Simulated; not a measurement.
## Geometry relaxation, with input and output: Si₂NH₁₀F (part 1 of 2)

- system: Si₂NH₁₀F
- method: RKS PBE0-D4/def2-SVP

The input holds or restrains some coordinates. Figures and captions count atoms from 1; the log counts them from 0 in places.

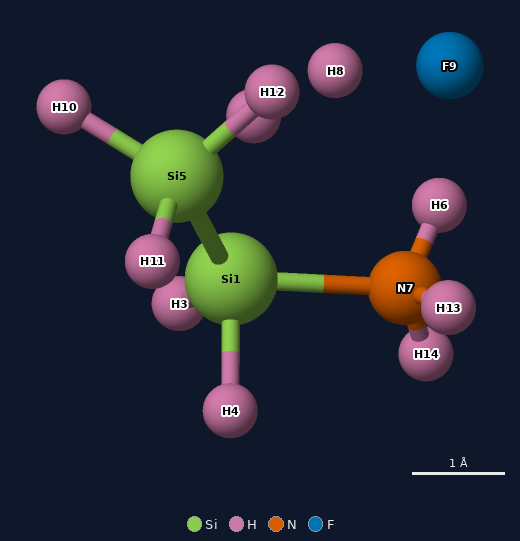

Fig. 1: The input geometry (ball-and-stick view, seen at a tilt; atoms are numbered from 1 in the order of the input). Bond lengths as drawn: H–N 1.01 to 1.04 Å, H–Si 1.46 to 1.52 Å, N–Si 1.91 Å and Si–Si 2.30 Å.

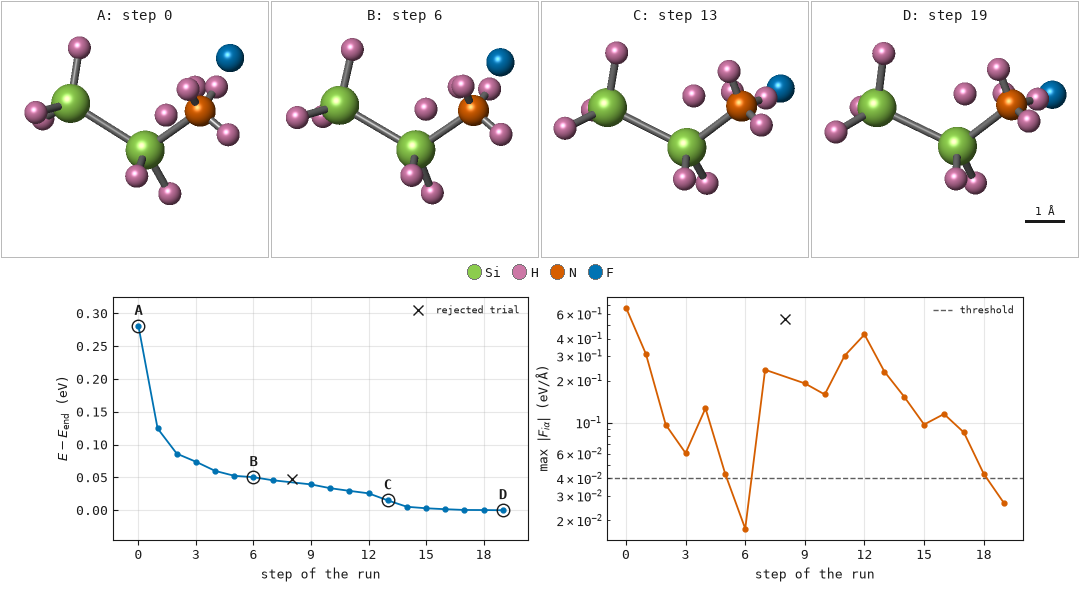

Fig. 2: Frames of the restrained relaxation (ball-and-stick view, seen at a tilt) above the curves, on which the letters mark them (the first geometry is step 0 here and step 1 in the log).

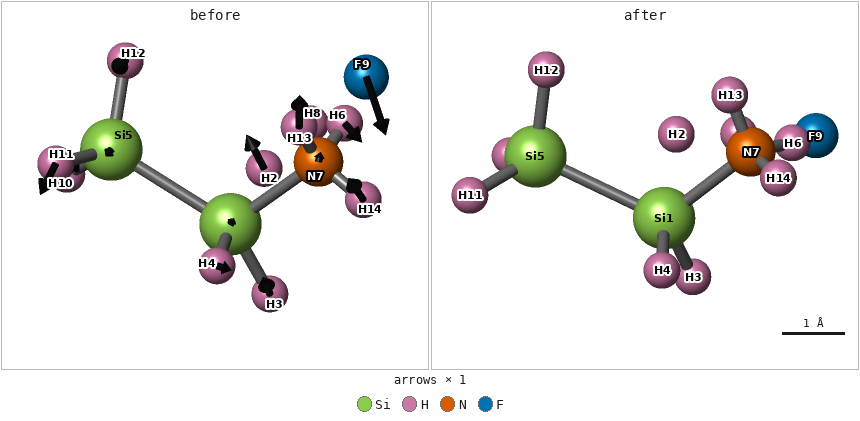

Fig. 3: Before (left) and after (right) the restrained relaxation, at one scale (ball-and-stick view, seen at a tilt). The black arrows give the displacements, at true length. The atom that moves furthest after the best rigid fit is F9 (1.04 Å). By element the largest moves are F 1.04 Å, H 0.73 Å, N 0.17 Å, Si 0.16 Å. Among the contacts that change: Si1–Si5 2.303 → 2.334 Å, Si5–H11 1.469 → 1.499 Å, Si1–H3 1.461 → 1.486 Å, N7–H13 1.013 → 1.023 Å. Among the angles that change: H3–Si1–Si5 137.9° → 120.5°, H3–Si1–N7 105.0° → 112.8°, Si1–Si5–H12 113.3° → 106.0°. The energy falls by 0.281 eV in 19 geometry steps. The largest force component goes from 0.67 to 0.027 eV/Å. The line search rejected the trial step at point 8 (counted from 0) and went back. (Atoms are counted from 1 in the order of the input.)

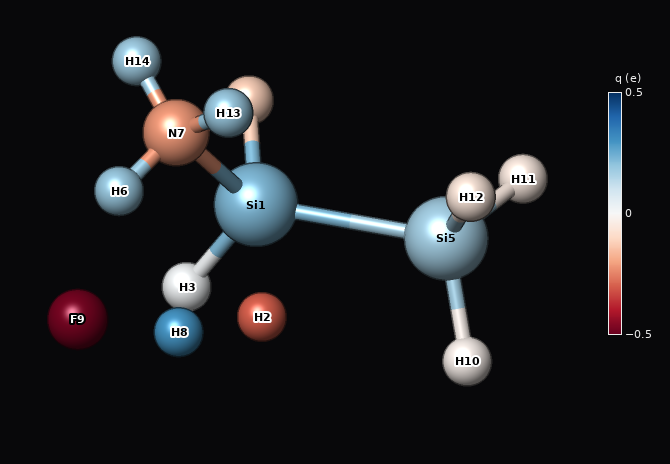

Fig. 4: Mulliken charges, as the colour of each atom (ball-and-stick view, seen at a tilt; atoms are numbered from 1 in the order of the input). By element: Si +0.17 to +0.22, H −0.30 to +0.29, N −0.22 and F −0.48 e.

These pictures come from the run below.

Input
```yaml
crystal:
  periodic: [false, false, false]
  atoms:
    - {symbol: Si, position_ang: [-0.879500, -0.244500, -0.353400]}
    - {symbol: H, position_ang: [0.652700, -1.430200, -0.101300]}
    - {symbol: H, position_ang: [-1.613700, -1.505500, -0.282500]}
    - {symbol: H, position_ang: [-2.098300, 0.657800, -0.333500]}
    - {symbol: Si, position_ang: [0.476900, 0.861700, -1.850600]}
    - {symbol: H, position_ang: [0.343000, -0.277900, 1.811300]}
    - {symbol: N, position_ang: [-0.508300, 0.216000, 1.466500]}
    - {symbol: H, position_ang: [1.283600, -1.552900, 0.740600]}
    - {symbol: F, position_ang: [1.646700, -1.262100, 1.912700]}
    - {symbol: H, position_ang: [0.787100, 0.000400, -2.991600]}
    - {symbol: H, position_ang: [-0.186000, 2.053400, -2.397500]}
    - {symbol: H, position_ang: [1.736600, 1.326100, -1.257700]}
    - {symbol: H, position_ang: [-0.360000, 1.212700, 1.573500]}
    - {symbol: H, position_ang: [-1.280900, -0.055100, 2.063500]}
basis:
  gaussian: {orbitals: def2-SVP}
hamiltonian: {xc: pbe0, dispersion: d4}
relax: {f_tol: 0.04, max_steps: 150, escape_saddle: false, constraints: [{distance: [0, 6]}, {distance: [5, 8]}, {distance: [1, 7]}, {distance: [0, 1]}, {distance: [5, 6]}, {distance: [7, 8]}]}
```

Launched with:
```bash
dft run in.yaml --threads 8 --pin off --events-out ev --progress --plain --max-ram 19148MiB
```

Output
```
Functional definition: PBE0
  name "PBE0"
  cite "Adamo & Barone, J. Chem. Phys. 110, 6158 (1999) doi:10.1063/1.478522"
  cite "Perdew, Burke & Ernzerhof, Phys. Rev. Lett. 77, 3865 (1996) doi:10.1103/PhysRevLett.77.3865"
  parent pbe
  parameter a = 0.25
  parameter kappa = 0.804
  parameter beta = 0.06672455060314922
  exchange = (1 - a)*pbe_x(kappa = kappa, mu = beta*pi^2/3) + a*exact_x
  correlation = pbe_c(beta = beta)
1195 factors; integrals over basis functions are off by at most 4.8e-4 eV
mean field evaluation 1: about -20099.5740 eV, gradient 4.8e1 eV
mean field evaluation 2: about -20095.3001 eV, gradient 6.9e1 eV
mean field evaluation 4: about -20103.7011 eV, gradient 3.5e0 eV
mean field evaluation 8: about -20103.7341 eV, gradient 8.9e-2 eV
mean field evaluation 16: about -20103.7341 eV, gradient 3.1e-5 eV
mean field -20103.73414518 eV, -738.7986030348 hartree, gradient 3.1e-5 eV, S^2 0.000000; 0 other end points of the search recorded, 0 dependent functions left out
the calculation of the forces begins
reference -20103.73417405 eV, -738.7986040960 hartree; 27, 27 occupied and 87, 87 virtual orbitals, 1195 factors
relax step   1: F+E_penalty+E_count = -20103.98371033 eV  Δ(F+E_penalty+E_count) = +0.000e0 eV  max|allowed force component| = 6.662e-1 eV/Å  Δτ_max = 0.0000 Å  (25 SCF iters, accepted)
  distance Si 0 - N 6 held at 1.913605 Å   reaction = +6.4699e-1 eV/Å
  distance H 5 - F 8 held at 1.636632 Å   reaction = +7.1152e-1 eV/Å
  distance H 1 - H 7 held at 1.059191 Å   reaction = +6.9793e-1 eV/Å
  distance Si 0 - H 1 held at 1.953734 Å   reaction = +3.7369e-2 eV/Å
  distance H 5 - N 6 held at 1.042850 Å   reaction = -2.1826e-1 eV/Å
  distance H 7 - F 8 held at 1.261041 Å   reaction = +1.6315e0 eV/Å
these checks for a lower state are left out or cut short: starts, cluster_reference, orbital_swaps, neighbouring_geometries, increment
1195 factors; integrals over basis functions are off by at most 5.2e-4 eV
mean field -20103.88886061 eV, -738.8042887222 hartree, gradient 1.3e-5 eV, S^2 0.000000; 0 other end points of the search recorded, 0 dependent functions left out
[... from here on the field's lines of each further geometry are left out, up to the last ...]
relax step   2: F+E_penalty+E_count = -20104.13991045 eV  Δ(F+E_penalty+E_count) = -1.562e-1 eV  max|allowed force component| = 3.109e-1 eV/Å  Δτ_max = 0.2042 Å  (28 SCF iters, accepted)
relax step   3: F+E_penalty+E_count = -20104.17829488 eV  Δ(F+E_penalty+E_count) = -3.838e-2 eV  max|allowed force component| = 9.669e-2 eV/Å  Δτ_max = 0.0623 Å  (29 SCF iters, accepted)
relax step   4: F+E_penalty+E_count = -20104.19062444 eV  Δ(F+E_penalty+E_count) = -1.233e-2 eV  max|allowed force component| = 6.059e-2 eV/Å  Δτ_max = 0.0511 Å  (29 SCF iters, accepted)
relax step   5: F+E_penalty+E_count = -20104.20455651 eV  Δ(F+E_penalty+E_count) = -1.393e-2 eV  max|allowed force component| = 1.268e-1 eV/Å  Δτ_max = 0.1470 Å  (28 SCF iters, accepted)
relax step   6: F+E_penalty+E_count = -20104.21205311 eV  Δ(F+E_penalty+E_count) = -7.497e-3 eV  max|allowed force component| = 4.275e-2 eV/Å  Δτ_max = 0.0894 Å  (27 SCF iters, accepted)
relax step   7: F+E_penalty+E_count = -20104.21415455 eV  Δ(F+E_penalty+E_count) = -2.101e-3 eV  max|allowed force component| = 1.746e-2 eV/Å  Δτ_max = 0.0626 Å  (28 SCF iters, accepted)
relax step   8: F+E_penalty+E_count = -20104.21883255 eV  Δ(F+E_penalty+E_count) = -4.678e-3 eV  max|allowed force component| = 2.391e-1 eV/Å  Δτ_max = 0.1950 Å  (27 SCF iters, accepted)
relax step   9: F+E_penalty+E_count = -20104.21741068 eV  Δ(F+E_penalty+E_count) = +1.422e-3 eV  max|allowed force component| = 5.522e-1 eV/Å  Δτ_max = 0.1592 Å  (29 SCF iters, rejected (line search))
relax step  10: F+E_penalty+E_count = -20104.22518105 eV  Δ(F+E_penalty+E_count) = -6.349e-3 eV  max|allowed force component| = 1.910e-1 eV/Å  Δτ_max = 0.0784 Å  (28 SCF iters, accepted)
relax step  11: F+E_penalty+E_count = -20104.23093598 eV  Δ(F+E_penalty+E_count) = -5.755e-3 eV  max|allowed force component| = 1.592e-1 eV/Å  Δτ_max = 0.0993 Å  (28 SCF iters, accepted)
relax step  12: F+E_penalty+E_count = -20104.23498477 eV  Δ(F+E_penalty+E_count) = -4.049e-3 eV  max|allowed force component| = 3.011e-1 eV/Å  Δτ_max = 0.1456 Å  (28 SCF iters, accepted)
relax step  13: F+E_penalty+E_count = -20104.23875854 eV  Δ(F+E_penalty+E_count) = -3.774e-3 eV  max|allowed force component| = 4.274e-1 eV/Å  Δτ_max = 0.1316 Å  (28 SCF iters, accepted)
relax step  14: F+E_penalty+E_count = -20104.24951786 eV  Δ(F+E_penalty+E_count) = -1.076e-2 eV  max|allowed force component| = 2.323e-1 eV/Å  Δτ_max = 0.1999 Å  (27 SCF iters, accepted)
relax step  15: F+E_penalty+E_count = -20104.25925553 eV  Δ(F+E_penalty+E_count) = -9.738e-3 eV  max|allowed force component| = 1.533e-1 eV/Å  Δτ_max = 0.0419 Å  (29 SCF iters, accepted)
relax step  16: F+E_penalty+E_count = -20104.26151770 eV  Δ(F+E_penalty+E_count) = -2.262e-3 eV  max|allowed force component| = 9.706e-2 eV/Å  Δτ_max = 0.0342 Å  (29 SCF iters, accepted)
relax step  17: F+E_penalty+E_count = -20104.26295764 eV  Δ(F+E_penalty+E_count) = -1.440e-3 eV  max|allowed force component| = 1.154e-1 eV/Å  Δτ_max = 0.0653 Å  (28 SCF iters, accepted)
relax step  18: F+E_penalty+E_count = -20104.26411118 eV  Δ(F+E_penalty+E_count) = -1.154e-3 eV  max|allowed force component| = 8.517e-2 eV/Å  Δτ_max = 0.0241 Å  (28 SCF iters, accepted)
relax step  19: F+E_penalty+E_count = -20104.26422755 eV  Δ(F+E_penalty+E_count) = -1.164e-4 eV  max|allowed force component| = 4.309e-2 eV/Å  Δτ_max = 0.0245 Å  (24 SCF iters, accepted)
the calculation of the forces begins
reference -20104.01275227 eV, -738.8088416565 hartree; 27, 27 occupied and 87, 87 virtual orbitals, 1195 factors
relax step  20: F+E_penalty+E_count = -20104.26452850 eV  Δ(F+E_penalty+E_count) = -3.010e-4 eV  max|allowed force component| = 2.683e-2 eV/Å  Δτ_max = 0.0130 Å  (22 SCF iters, accepted)
  distance Si 0 - N 6 held at 1.913605 Å   reaction = -3.6636e-2 eV/Å
  distance H 5 - F 8 held at 1.636632 Å   reaction = +5.6229e-1 eV/Å
  distance H 1 - H 7 held at 1.059191 Å   reaction = +8.5264e-1 eV/Å
  distance Si 0 - H 1 held at 1.953734 Å   reaction = +1.4557e-1 eV/Å
  distance H 5 - N 6 held at 1.042850 Å   reaction = -6.2971e-1 eV/Å
  distance H 7 - F 8 held at 1.261041 Å   reaction = +1.6329e0 eV/Å
1195 factors; integrals over basis functions are off by at most 6.7e-4 eV
mean field evaluation 160: about -20104.0127 eV, gradient 4.4e-3 eV
mean field -20104.01272398 eV, -738.8088406170 hartree, gradient 2.0e-5 eV, S^2 0.000000; 1 other end points of the search recorded, 0 dependent functions left out
the calculation of the forces begins
reference -20104.01275227 eV, -738.8088416565 hartree; 27, 27 occupied and 87, 87 virtual orbitals, 1195 factors
Total energy: -20104.26455678 eV, -738.8180953018 hartree
Atom 0 at    -0.814425    -0.202814    -0.262564 Å, force     0.131922    -0.058889    -0.013410 eV/Å
Atom 1 at     1.030076    -0.830518    -0.118061 Å, force    -0.091085    -0.474293     0.663395 eV/Å
Atom 2 at    -1.174230    -1.635644    -0.418991 Å, force    -0.003944    -0.002343    -0.001885 eV/Å
Atom 3 at    -2.172759     0.479680    -0.150463 Å, force    -0.002484     0.003725    -0.002992 eV/Å
Atom 4 at     0.353398     0.915717    -1.946279 Å, force     0.000537     0.007118     0.000375 eV/Å
Atom 5 at     0.072263    -0.586807     1.963507 Å, force     0.551387    -0.982114     0.218933 eV/Å
Atom 6 at    -0.372815     0.256751     1.541782 Å, force    -0.245367     0.539018    -0.218830 eV/Å
Atom 7 at     1.082491    -1.474741     0.721054 Å, force    -0.243041    -0.142257     0.802362 eV/Å
Atom 8 at     0.921815    -1.982149     1.864272 Å, force    -0.088746     1.145501    -1.444812 eV/Å
Atom 9 at     1.117060    -0.078562    -2.756173 Å, force    -0.003580     0.005125     0.006105 eV/Å
Atom 10 at    -0.502624     1.758427    -2.843017 Å, force     0.004518    -0.004811     0.005106 eV/Å
Atom 11 at     1.321723     1.822460    -1.245991 Å, force    -0.005233    -0.003644    -0.004028 eV/Å
Atom 12 at     0.327414     1.002432     1.571297 Å, force    -0.024485    -0.026829    -0.001207 eV/Å
Atom 13 at    -1.189487     0.555667     2.079627 Å, force     0.019603    -0.005306    -0.009111 eV/Å
Dipole moment:    -0.409200     0.863438     0.229940 e Å
```

Trajectory as extended XYZ (Å, eV, eV/Å), 20 frames, from step=1 to step=20
```
14
Properties=species:S:1:pos:R:3:forces:R:3 step=1 energy=-20103.98371
Si   -0.8795   -0.2445   -0.3534   -0.0068   0.0820   0.9963
H     0.6527   -1.4302   -0.1013    0.4189   0.0067   0.2917
H    -1.6137   -1.5055   -0.2825   -0.0950  -0.6662  -0.3605
H    -2.0983    0.6578   -0.3335   -0.1515   0.3121  -0.0703
Si    0.4769    0.8617   -1.8506    0.0571  -0.0805  -0.3098
H     0.3430   -0.2779    1.8113    1.0330  -0.7127   0.1643
N    -0.5083    0.2160    1.4665    0.0240  -0.0207  -0.4320
H     1.2836   -1.5529    0.7406   -0.3241   0.8792   1.0632
F     1.6467   -1.2621    1.9127   -0.7691  -0.1561  -1.5027
H     0.7871    0.0004   -2.9916    0.1674  -0.4615  -0.4185
H    -0.1860    2.0534   -2.3975   -0.3733   0.4349  -0.1060
H     1.7366    1.3261   -1.2577    0.4138   0.0237   0.4163
H    -0.3600    1.2127    1.5735   -0.0485   0.3707   0.0847
H    -1.2809   -0.0551    2.0635   -0.3460  -0.0116   0.1832
14
Properties=species:S:1:pos:R:3:forces:R:3 step=2 energy=-20104.13991
Si   -0.8995   -0.2298   -0.3059   -0.0371   0.1367  -0.1998
H     0.7111   -1.3325   -0.2210    0.1119   0.1193   1.0279
H    -1.5738   -1.5584   -0.4077    0.0620   0.0630  -0.0184
H    -2.1063    0.7338   -0.3161    0.0990  -0.1961   0.1657
Si    0.4823    0.8065   -1.8850   -0.1208   0.0369   0.1813
H     0.3580   -0.2853    1.8325    1.0476  -0.6502   0.3100
N    -0.5005    0.2128    1.5126   -0.3190   0.0271  -0.3670
H     1.1702   -1.3833    0.7322    0.5290   0.0080   0.5043
F     1.6656   -1.2682    1.8861   -1.3104   0.3037  -1.4980
H     0.8189   -0.0862   -3.0233    0.0328  -0.1324  -0.0573
H    -0.2218    2.0256   -2.3810    0.0394   0.1101  -0.1314
H     1.7288    1.2202   -1.1733    0.0374   0.0125   0.0007
H    -0.3602    1.2146    1.6356   -0.0547   0.1312  -0.0109
H    -1.2730   -0.0698    2.1143   -0.1171   0.0301   0.0931
14
Properties=species:S:1:pos:R:3:forces:R:3 step=3 energy=-20104.17830
Si   -0.9100   -0.2128   -0.3150    0.0096  -0.0215   0.0189
H     0.6826   -1.3360   -0.1771    0.2853   0.0910   0.7561
H    -1.5709   -1.5451   -0.4270    0.0254   0.0329  -0.0628
H    -2.1293    0.7246   -0.2746    0.0929  -0.0967   0.0562
Si    0.4762    0.8208   -1.8928   -0.0432   0.0202   0.0754
H     0.3598   -0.2863    1.8324    1.0362  -0.6834   0.2353
N    -0.4999    0.2059    1.5066   -0.3846   0.1553  -0.2659
H     1.2232   -1.4160    0.7302    0.1726   0.2522   0.7480
F     1.6676   -1.2679    1.9011   -1.1245   0.1974  -1.5637
H     0.8162   -0.0979   -3.0162    0.0017  -0.0671   0.0104
H    -0.1993    2.0469   -2.4247    0.0380   0.0131  -0.0647
H     1.7265    1.2319   -1.1825    0.0005   0.0034  -0.0003
H    -0.3682    1.2101    1.6321   -0.0496   0.0677   0.0076
H    -1.2746   -0.0784    2.1075   -0.0603   0.0356   0.0495
14
Properties=species:S:1:pos:R:3:forces:R:3 step=4 energy=-20104.19062
Si   -0.9293   -0.2005   -0.3134    0.1008  -0.0261   0.0393
H     0.6826   -1.2964   -0.1797    0.3104   0.0129   0.6672
H    -1.5802   -1.5336   -0.4632    0.0446   0.0165  -0.0331
H    -2.1509    0.7224   -0.2329    0.0511  -0.0458  -0.0017
Si    0.4751    0.8164   -1.8850   -0.0295   0.0372  -0.0011
H     0.3637   -0.2862    1.8283    1.0284  -0.6877   0.2064
N    -0.5028    0.1981    1.5090   -0.4692   0.2353  -0.1698
H     1.2489   -1.4035    0.7090    0.0629   0.3119   0.8461
F     1.6760   -1.2624    1.8871   -1.0630   0.1832  -1.5862
H     0.8150   -0.1378   -2.9842   -0.0173  -0.0102   0.0606
H    -0.1673    2.0463   -2.4586    0.0477  -0.0471  -0.0334
H     1.7261    1.2237   -1.1705   -0.0352  -0.0070  -0.0029
H    -0.3836    1.2052    1.6384   -0.0356  -0.0030  -0.0004
H    -1.2734   -0.0919    2.1155    0.0038   0.0299   0.0089
```

Time and hardware: the PBE0-D4/def2-SVP run behind this (14 atoms in its input) took 25 s of wall time on 8 threads of Arm Neoverse V1. The host was shared, so the time is rough. The program was a development build.
